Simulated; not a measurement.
**PH (singlet): correlated methods under varied settings at distance P1–H2 = 1.152 Å**

What do other methods and options give for PH (singlet) at this geometry, and how long do they take?

Program: an electronic-structure code, Gaussian basis. Level of theory: the settings change from run to run. These are calculated values, not measurements.

24 further runs of the same task are left out: 4 for a known fault of the program, 17 that didn't finish, 3 set aside as unsound or not needed. Runs told in other sessions of the task aren't counted.

## Step 1: The geometry

The geometry derives from a PBE0/def2-TZVP stationary point (not a proven minimum). One bond is set to the value named and the two fragments are kept rigid.

2 atoms, charge 0, spin multiplicity 1.

Atoms are counted from 1 here; the program's logs count them from 0.

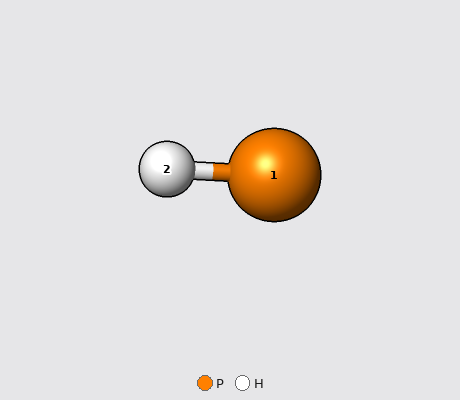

The geometry (phosphorus orange, hydrogen white); atoms are numbered from 1 in the order of the file.

Coordinates:

| atom | x (Å) | y (Å) | z (Å) |
| --- | --- | --- | --- |
| P1 | 0.0000 | 0.0000 | 0.0000 |
| H2 | 0.0000 | 0.0000 | 1.1520 |

## Step 2: CCSD(T)/def2-SVP

in.yaml

```yaml
crystal:
  periodic: [false, false, false]
  atoms:
    - {symbol: P, position_ang: [0.000000, 0.000000, 0.000000]}
    - {symbol: H, position_ang: [0.000000, 0.000000, 1.152000]}
basis:
  gaussian: {orbitals: def2-SVP}
magnetization: {spin_polarized: false}
hamiltonian: {xc: {name: B3LYP}}
correlation: {method: ccsd_t, electrons: all}
output: {forces: true}
```

Run with:

```bash
$ dft run in.yaml --threads 1 --pin off --events-out ev --progress --plain --max-ram 2393MiB
```

The log of the run (excerpt; [...] marks lines left out):

```text
Functional definition: B3LYP
  name "B3LYP"
  cite "Stephens, Devlin, Chabalowski & Frisch, J. Phys. Chem. 98, 11623 (1994) doi:10.1021/j100096a001"
  cite "Becke, Phys. Rev. A 38, 3098 (1988) doi:10.1103/PhysRevA.38.3098"
  cite "Lee, Yang & Parr, Phys. Rev. B 37, 785 (1988) doi:10.1103/PhysRevB.37.785"
  cite "Vosko, Wilk & Nusair, Can. J. Phys. 58, 1200 (1980) doi:10.1139/p80-159"
[...]
211 factors; integrals over basis functions are off by at most 7.3e-4 eV
[...]
mean field -9297.70392748 eV, -341.6843171249 hartree, gradient 1.6e-6 eV, S^2 0.000000; 2 other end points of the search recorded, 0 dependent functions left out; unrestricted orbitals would lower it
[...]
unrestricted determinant -9282.05713465 eV, -341.1093080939 hartree, S^2 1.0203
reference -9280.40411174 eV, -341.0485606228 hartree; 8, 8 occupied and 15, 15 virtual orbitals, 211 factors
second order -2.84595617 eV of doubles, -0.10319789 eV of singles
cycle   1  -3.37213312 eV  change   -4.3e-1 eV  update   5.6e-2
[...]
cycle  12  -3.67959920 eV  change   -9.1e-8 eV  update   5.4e-7
perturbative correction -0.15652839 eV, -0.0057523123 hartree
[...]
Total energy: -9284.24023933 eV, -341.1895357114 hartree
Atom 0 at     0.000000     0.000000     0.000000 Å, force    -0.000000    -0.000000   -11.860242 eV/Å
Atom 1 at     0.000000     0.000000     1.152000 Å, force    -0.000000     0.000000    11.860242 eV/Å
Dipole moment:     0.000000     0.000000     0.196605 e Å
```

It took 0.69 s on 1 thread of Intel Xeon at 2.60GHz, shared host.

From the report: correlation -3.8361 eV; T1 0.005; largest double amplitude 0.36. The orbitals are Kohn-Sham ones, so correlation energy and T1 don't compare with those on Hartree-Fock orbitals.

## Step 3: CCSD(T) on RHF/6-31G*

in.yaml, as its differences from that of step 2:

```diff
@@ -6,5 +6,4 @@
 basis:
-  gaussian: {orbitals: def2-SVP}
+  gaussian: {orbitals: "6-31G*", fitting: {mean_field: def2-universal-jkfit}}
 magnetization: {spin_polarized: false}
-hamiltonian: {xc: {name: B3LYP}}
 correlation: {method: ccsd_t, electrons: all}
```

Launched as before.

The log of the run (excerpt; [...] marks lines left out):

```text
Functional definition: HF
  name "HF"
  cite "Fock, Z. Phys. 61, 126 (1930) doi:10.1007/BF01340294"
  parent pbe
[...]
146 factors; integrals over basis functions are off by at most 4.4e-2 eV
[...]
mean field -9283.00447242 eV, -341.1441221151 hartree, gradient 1.1e-6 eV, S^2 0.000000; 2 other end points of the search recorded, 0 dependent functions left out; unrestricted orbitals would lower it
[...]
unrestricted determinant -9284.47686471 eV, -341.1982315337 hartree, S^2 1.0153
reference -9283.00447242 eV, -341.1441221151 hartree; 8, 8 occupied and 13, 13 virtual orbitals, 146 factors
second order -2.40074584 eV of doubles, -0.00000000 eV of singles
cycle   1  -2.82176372 eV  change   -4.2e-1 eV  update   5.8e-2
[...]
cycle  11  -3.14610549 eV  change   -1.0e-5 eV  update   2.7e-6
perturbative correction -0.14889046 eV, -0.0054716234 hartree
[...]
Total energy: -9286.29946837 eV, -341.2652109827 hartree
Atom 0 at     0.000000     0.000000     0.000000 Å, force    -0.000000    -0.000000   -12.189859 eV/Å
Atom 1 at     0.000000     0.000000     1.152000 Å, force     0.000000     0.000000    12.189859 eV/Å
Dipole moment:    -0.000000    -0.000000     0.228622 e Å
```

It took 0.36 s on 1 thread of Intel Xeon at 2.60GHz, shared host.

From the report: correlation -3.2950 eV; T1 0.006; largest double amplitude 0.38.

## Step 4: CCSD(T) on RHF/aug-cc-pVDZ

in.yaml

```yaml
crystal:
  periodic: [false, false, false]
  atoms:
    - {symbol: P, position_ang: [0.000000, 0.000000, 0.000000]}
    - {symbol: H, position_ang: [0.000000, 0.000000, 1.152000]}
basis:
  gaussian: {orbitals: aug-cc-pVDZ}
magnetization: {spin_polarized: false}
correlation: {method: ccsd_t, electrons: valence, diis_vectors: 12}
accuracy: high
output: {forces: true}
```

Launched as before.

The log of the run (excerpt; [...] marks lines left out):

```text
Functional definition: HF
  name "HF"
  cite "Fock, Z. Phys. 61, 126 (1930) doi:10.1007/BF01340294"
  parent pbe
[...]
591 factors; integrals over basis functions are off by at most 3.5e-9 eV
[...]
mean field -9283.60095122 eV, -341.1660423068 hartree, gradient 9.0e-9 eV, S^2 0.000000; 2 other end points of the search recorded, 0 dependent functions left out; unrestricted orbitals would lower it
[...]
unrestricted determinant -9285.11139108 eV, -341.2215499475 hartree, S^2 1.0308
5 core orbitals not correlated: weight in the atoms' cores, before any rotation towards them, 1.000 or more for the frozen orbitals, at most 0.000 for the correlated occupied ones
reference -9283.60095122 eV, -341.1660423068 hartree; 3, 3 occupied and 28, 28 virtual orbitals, 591 factors
second order -2.69919890 eV of doubles, -0.00000000 eV of singles
cycle   1  -3.21500313 eV  change   -5.2e-1 eV  update   6.3e-2
[...]
cycle  23  -3.54281095 eV  change  -1.7e-11 eV  update  4.1e-11
perturbative correction -0.15200498 eV, -0.0055860801 hartree
[...]
Total energy: -9287.29576716 eV, -341.3018242878 hartree
Atom 0 at     0.000000     0.000000     0.000000 Å, force     0.000000     0.000000   -12.070877 eV/Å
Atom 1 at     0.000000     0.000000     1.152000 Å, force    -0.000000    -0.000000    12.070877 eV/Å
Dipole moment:     0.000000    -0.000000     0.157863 e Å
```

It took 1 s on 1 thread of Intel Xeon at 2.60GHz, shared host.

From the report: correlation -3.6948 eV; T1 0.011; largest double amplitude 0.31.

## Step 5: CCSDT(Q)/B on RHF/def2-SVPD

in.yaml

```yaml
crystal:
  periodic: [false, false, false]
  atoms:
    - {symbol: P, position_ang: [0.000000, 0.000000, 0.000000]}
    - {symbol: H, position_ang: [0.000000, 0.000000, 1.152000]}
basis:
  gaussian: {orbitals: def2-SVPD}
magnetization: {spin_polarized: false}
correlation: {method: ccsdt_q_b, electrons: outside_noble_gas, diis_vectors: 12}
output: {forces: true}
```

Same command.

The log of the run (excerpt; [...] marks lines left out):

```text
Functional definition: HF
  name "HF"
  cite "Fock, Z. Phys. 61, 126 (1930) doi:10.1007/BF01340294"
  parent pbe
[...]
450 factors; integrals over basis functions are off by at most 1.8e-7 eV
[...]
mean field -9280.59625465 eV, -341.0556217443 hartree, gradient 1.3e-6 eV, S^2 0.000000; 2 other end points of the search recorded, 0 dependent functions left out; unrestricted orbitals would lower it
unrestricted determinant -9282.14919408 eV, -341.1126912156 hartree, S^2 1.0319
5 core orbitals not correlated: weight in the atoms' cores, before any rotation towards them, 1.000 or more for the frozen orbitals, at most 0.000 for the correlated occupied ones
reference -9280.59625465 eV, -341.0556217443 hartree; 3, 3 occupied and 24, 24 virtual orbitals, 450 factors
second order -2.71672756 eV of doubles, -0.00000000 eV of singles
cycle   1  -3.23626038 eV  change   -5.2e-1 eV  update   6.7e-2
[...]
cycle  24  -3.91804754 eV  change   -4.4e-8 eV  update   3.1e-8
perturbative correction -0.01541275 eV, -0.0005664081 hartree
WARN: these amplitudes may be one of several solutions (largest doubles amplitude 0.95, level shift 0.00 eV)
[...]
Total energy: -9284.52971494 eV, -341.2001737437 hartree
Atom 0 at     0.000000     0.000000     0.000000 Å, force     0.000000    -0.000000   -11.882610 eV/Å
Atom 1 at     0.000000     0.000000     1.152000 Å, force    -0.000000     0.000000    11.882610 eV/Å
Dipole moment:    -0.000000    -0.000000     0.145615 e Å
```

Wall time 3.9 s (1 thread of Intel Xeon at 2.60GHz, shared host).

From the report: correlation -3.9335 eV; T1 0.010; largest double amplitude 0.95. The report flags that the cluster equations may have other roots.

## Step 6: The runs in one table

Where basis and cores are those of an earlier FCI/aug-cc-pVDZ run (-9287.4886 eV), and the records show the same count of frozen orbitals and kind of state, the miss against it is given; a blank cell means that this couldn't be shown. † marks a result that the program doubts.

| level | correlated | functions | energy (eV) | from FCI (meV) | time |
| --- | --- | --- | --- | --- | --- |
| CCSD(T)/def2-SVP (on B3LYP orbitals) | all | 23 | -9284.2402 |  | 0.69 s |
| CCSD(T) on RHF/6-31G* | all | 21 | -9286.2995 |  | 0.36 s |
| CCSD(T) on RHF/aug-cc-pVDZ | valence | 36 | -9287.2958 | 192.8 | 1 s |
| CCSDT(Q)/B on RHF/def2-SVPD † | outside noble gas | 32 | -9284.5297 |  | 3.9 s |

## Step 7: Outcome

```
quantity                                 value
    runs                                     4
quickest         CCSD(T) on RHF/6-31G*, 0.36 s
 slowest  CCSDT(Q)/B on RHF/def2-SVPD †, 3.9 s
```

**Reading.** Total energies in different bases, with other cores or another treatment of relativity can't be set against each other. CCSDT(Q)/B on RHF/def2-SVPD † took 11 times as long as CCSD(T) on RHF/6-31G*; the jobs differ in more than the method.
